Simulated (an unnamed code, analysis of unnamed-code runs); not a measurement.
# V_C in SiC (F-43m), charge 0, part 2 of 2

Wanted: the geometry of V_C at charge 0 in SiC (F-43m), and the states that it brings. We take a cell of 54 host atoms with 1 C taken out.

unnamed code; plane-wave PAW DFT, PBE; relaxation and single points of a defect supercell.

So far: The starting structure; Relaxation, PBE.

### 3. Single point on the relaxed structure

Level of this step: plane-wave PAW DFT, PBE; single point of a neutral defect supercell on the structure relaxed with PBE; PAW set soft_1 (unnamed code).

The relaxed structure is kept and the sampling changed to a 2×2×2 shifted mesh. This run also reports how far each state near the gap is spread.

The sampling is now a 2×2×2 shifted mesh.

The input, q0.point/input.yaml:

```yaml
crystal:
  checkpoint: "../q0.relax_smeared.run"
  host: checkpoint
basis:
  ecutwfc: 420
  xc_grid: 2
hamiltonian:
  xc: pbe
  pseudopotentials: { kind: paw, paw: { folder: soft_1 } }
kpoints:
  mp_grid: { grid: [2, 2, 2], shift: [0.5, 0.5, 0.5] }
scf:
  occupations: { method: fermi_dirac, width: 0.01 }
  max_iter: 100
output:
  forces: true
  eigenvalues: true
  charged_corrections:
    epsilon: 7.06
    static_epsilon: 10.43
    defect_position: [0.416667, 0.416667, 0.416667]
  eigenstates: { localisation: true }
  populations: true
  band_densities: [{ bands: [v1, v1] }, { bands: [c1, c1] }]
  write_density: true
  write_potential: true
  volumetric_format: npy
  elf: true
checkpoint:
  read: "../q0.relax_smeared.run"
  write: "../q0.point.run"
  compress: false
  write_wavefunctions: false
  write_every: 100000
```

Started as:

```sh
$ dft run input.yaml --threads 4 --pin off --max-ram 7536MiB --backend cpu --events-out ev --progress --plain --runs-dir out
```

Numbers of over 12 decimals in the logs are rounded to 6 here.

Log:

```text
[...]
Warning: the atoms were moved onto the symmetric positions of the space group found under crystal.symmetry.tolerance 1.0e-5 (fractional; [...]
Warning: crystal.symmetry: narrowed to the stabiliser of the k-point mesh — unitary ops 2 → 1; [...]
Warning: checkpoint.read: the run can stay near the saved state's solution: 51 site(s) moved relative to the saved geometry (max |Δs| = 6.286e-6 fractional); [...]
crystal.checkpoint: the structure is that of <dir>, a `relax` run, at its step 13: its result, under pbe at a charge of 0 e; 53 atoms read, 0 with a starting moment; crystal.structure_sha256 for this input is
[...]
Crystal: 53 atoms, lattice volume = 566.950 Å³
Basis set: ecut = 420 eV, 11017 PW (Γ), exchange–correlation on 128×128×128 points (8 copies of the dense FFT grid, shifted against one another)
Bands: 159, of which v1, the nominal top of the filled ones, is band 106 counted from 1 (105 counted from 0)
Symmetry: 1 space group operations
k-points: 4 of 8 (time reversal used)
[...]
SCF iter   8: F=-23697.921929 eV  HF=-23697.921929 eV  |F-HF|=6.05e-9  |Δ(HF+E_count)|=   4.66e-8  Δρ=1.43e-6  dr2=1.47e-8  ethr=4.72e-11  ⟨swp⟩=12.5  Hψ=4389  notcnv=0
SCF 1 converged in 8 iterations: F = -23697.921929 eV  dr2 = 1.47e-8
[...]
SCF converged after 8 iterations
Free energy (F): -23697.921929 eV
[...]
Internal energy: -23697.921929 eV  (E = F + TS)
E sigma→0 (E₀):  -23697.921929 eV
Fermi energy:    10.784784 eV
[...]
--- Forces (eV/Å), atoms counted from 1 ---
  atom   1  Si    -0.05345360    -0.05321692     0.01665504
  atom   2  C      0.03807621     0.03770251    -0.01266991
  [... 9 atoms left out ...]
  atom  12  C      0.02893544    -0.04156461    -0.13655167
  [... 3 atoms left out ...]
  atom  16  C     -0.08616121     0.07244651     0.20021055
  [... 7 atoms left out ...]
  atom  24  C     -0.04150279     0.02763402    -0.13606068
  [... 1 atom left out ...]
  atom  26  C     -0.06796884    -0.06727538     0.02302124
  atom  27  Si     0.27999887     0.27976851    -0.08514675
  atom  28  Si    -0.31783377    -0.31767799     0.01076430
  atom  29  C      0.07684157     0.07617648     0.02257576
  [... 2 atoms left out ...]
  atom  32  Si     0.40375115    -0.29767462    -0.73636410
  [... 6 atoms left out ...]
  atom  39  C      0.07112482    -0.08748943     0.20020054
  [... 4 atoms left out ...]
  atom  44  Si    -0.29168324     0.40975007    -0.73634682
  [... 9 atoms left out ...]
  max |Σ_I F_I| component: 9.09e-6 eV/Å
--- Band table (eV) ---
[...]
[... further k-points left out ...]
--- Löwdin populations: 53 sites ---
  site symbol       q [e]
     0     Si      3.0031
     1      C      4.9207
  [... 9 atoms left out ...]
    11      C      4.9001
  [... 3 atoms left out ...]
    15      C      4.8695
  [... 7 atoms left out ...]
    23      C      4.9001
  [... 1 atom left out ...]
    25      C      4.8850
    26     Si      3.2808
    27     Si      3.2767
    28      C      4.8868
  [... 2 atoms left out ...]
    31     Si      3.3192
  [... 6 atoms left out ...]
    38      C      4.8695
  [... 4 atoms left out ...]
    43     Si      3.3192
  [... 9 atoms left out ...]
  spilling = 0.009727 (of n_electrons = 212.000000)
--- Band densities, each state counted as filled ---
  window                                       electrons  max residual (eV)  cut levels
  bands: [v1, v1]                               2.000000             1.6e-9           0
  bands: [c1, c1]                               2.000000             2.7e-4           0
```

Wall time 24 s (4 threads of Arm Neoverse V2, shared host); peak memory 1.8 GiB; 94 s of CPU time.

Under PBE at a 2×2×2 shifted mesh the largest force component on this structure is 0.74 eV/Å, so it isn't at rest in these settings.

From eigenstates.tsv, first k-point; energies on the run's zero. The participation number counts the atoms that a state is spread over, of 53; bands count from 0.

| spin | band | energy (eV) | occupation | participation | largest share on | share |
| --- | --- | --- | --- | --- | --- | --- |
| both | 100 | 8.372 | 2.00 | 33.3 | C51 | 0.05 |
| both | 101 | 8.476 | 2.00 | 36.2 | C53 | 0.05 |
| both | 102 | 8.513 | 2.00 | 33.6 | C53 | 0.07 |
| both | 103 | 8.896 | 2.00 | 35.5 | C14 | 0.04 |
| both | 104 | 8.924 | 2.00 | 34.9 | C14 | 0.05 |
| both | 105 | 10.613 | 2.00 | 12.6 | Si27 | 0.19 |
| both | 106 | 11.390 | 0.00 | 13.0 | Si28 | 0.22 |
| both | 107 | 11.517 | 0.00 | 36.3 | Si28 | 0.07 |
| both | 108 | 11.683 | 0.00 | 48.6 | Si5 | 0.03 |
| both | 109 | 11.793 | 0.00 | 45.8 | Si27 | 0.06 |
| both | 110 | 12.137 | 0.00 | 20.2 | Si32 | 0.13 |

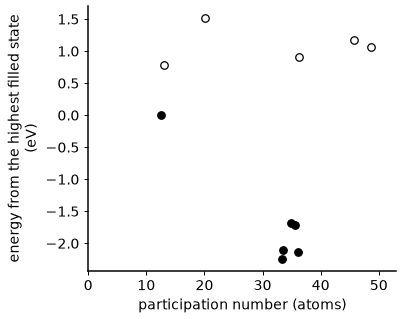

States next to the filling edge at the first k-point: energy against spread. Filled marks are occupied, open marks empty.

Under PBE at the first k-point of a 2×2×2 shifted mesh, the highest filled state is spread over 13 of 53 atoms, and the lowest empty one, 0.78 eV above it, is spread over 13 of 53 atoms.

Valence electrons by atom (Löwdin), nearest atoms first, with the excess over far atoms of the same element, which can also hold differences between inequivalent host sites (the log counts sites from 0):

| atom | distance from the centre (Å) | electrons | excess |
| --- | --- | --- | --- |
| Si32 | 1.82 | 3.319 | 0.313 |
| Si44 | 1.82 | 3.319 | 0.313 |
| Si28 | 1.96 | 3.277 | 0.271 |
| Si27 | 1.96 | 3.281 | 0.275 |
| C16 | 3.00 | 4.870 | -0.050 |
| C39 | 3.01 | 4.870 | -0.050 |
| C29 | 3.06 | 4.887 | -0.033 |
| C26 | 3.07 | 4.885 | -0.035 |

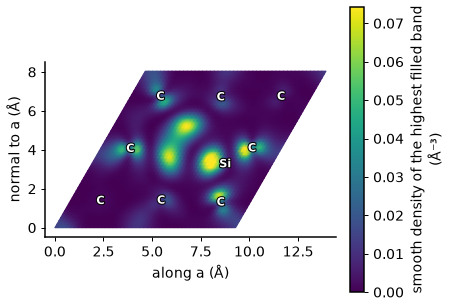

Smooth density of the highest filled band in the ac plane at fractional y = 0.417, through the centre, with atoms of C and Si within 0.45 Å of it.

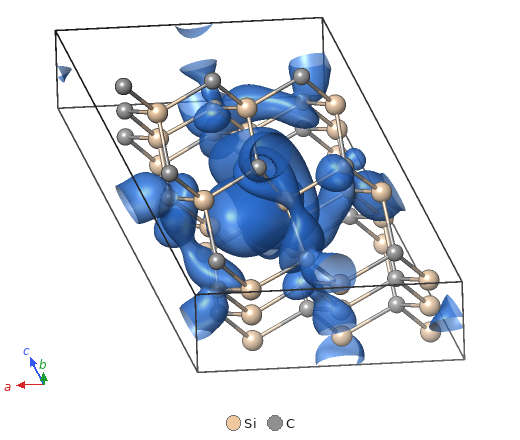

Surface of smooth density of the highest filled band = 0.0077 Å⁻³, which holds about 70 % of the integral of its size.

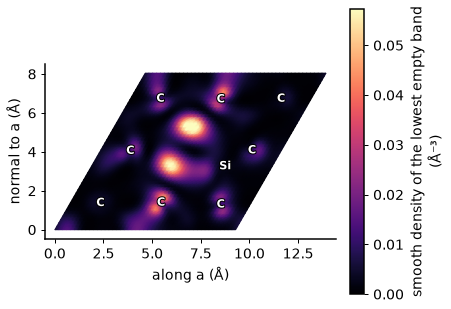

Smooth density of the lowest empty band in the ac plane at fractional y = 0.417, through the centre, with atoms of C and Si within 0.45 Å of it.

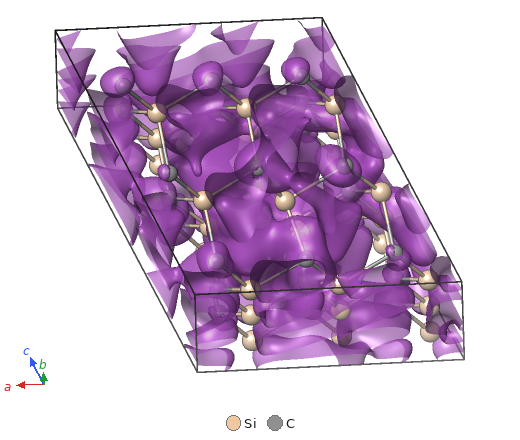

Surface of smooth density of the lowest empty band = 0.0034 Å⁻³, which holds about 70 % of the integral of its size.

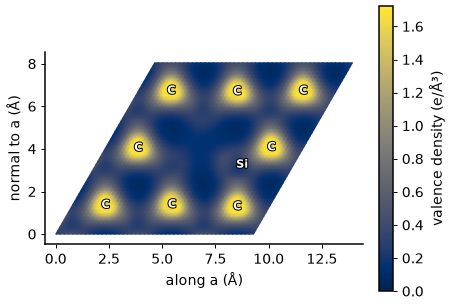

Valence density in the ac plane at fractional y = 0.417, through the centre, with atoms of C and Si within 0.45 Å of it. It is the smooth field of the valence electrons, not physical close to the nuclei.

### 4. What came out

* charge: 0
* total moment: none, the run has no spin polarisation
* energy gained in the first finished relaxation of this state as set up: 2.08 eV, from the randomly displaced start
* largest displacement from the ideal sites: 0.28 Å
* atoms nearest to the centre: Si 1.82, Si 1.82, Si 1.96, Si 1.96, C 3.00, C 3.01, C 3.06 Å
* highest filled state at the first k-point: spread over 13 of 53 atoms
* lowest empty state at the first k-point: 0.78 eV above it, spread over 13 of 53 atoms

At charge 0 the cell relaxes by 2.08 eV from its start (a figure that depends in part on that start) in its first finished relaxation; after the last one (PBE) atoms stand up to 0.28 Å from the ideal sites; at the first k-point the highest filled state is spread over 13 of 53 atoms and the lowest empty one lies 0.78 eV above it. place-levels (PBE) holds charge 0 at 0 μB (lowest) and 2 μB (0.09 eV over the lowest), and puts (+1/0) at 1.56 eV above the valence top, with a gap of 1.37 eV. The energy fell by 2.083 eV from the randomly displaced start; against the sites as typed, Si44 ends farthest off, by 0.28 Å, once the mean shift is taken out. Keep in mind: PBE makes the gap too small and tends to spread out bound carriers; force components of up to 0.74 eV/Å remain in a run at the final settings.

[Logs are printed without paths, hosts, clocks, repeated set-up lines and the standing remarks that a program may print on its own settings, such as how far it seeks lower states.]

[Hosts, paths, dates, database ids (printed as entryN), source tags and the programs' standing remarks are cut or masked in the printed files.]

[A defect's name tells the site on which it was built; relaxed atoms can leave that site.]

[For some hosts the program warned that the k-mesh of the response run may be too coarse for force constants and the static dielectric constant; such warnings are not shown here.]
